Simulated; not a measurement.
# The crystal structure of ZnWO₄

ZnWO₄ in the monoclinic space group P2/c, a = 4.665 Å, b = 5.715 Å, c = 4.908 Å and β = 90.6°. The picture shows the structure after relaxing cell and atoms with PBEsol.

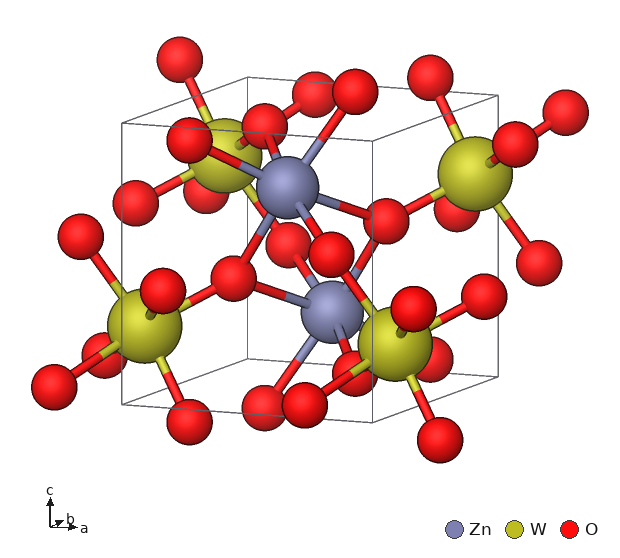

The frame is the conventional cell. Atoms beyond the cell are drawn where they complete the neighbours of those inside.

Each Zn has six O neighbours, four at 2.03–2.06 Å and two at 2.20 Å. Each W has six O neighbours, four at 1.80–1.91 Å and two at 2.13 Å. Taken together, the bonds run through the whole crystal in three dimensions.

With 2 formula units in a cell of 130.8 Å³ the density is 7.95 g/cm³.

Cost of the run (cell relaxation, PBEsol, ZnWO4, 12 atoms, k-mesh 6×4×4, cutoff 420 eV): 3.6 s of wall time on 1 × NVIDIA GB200 (shared by up to 2 runs) with 16 threads of Arm Neoverse V2, shared host.
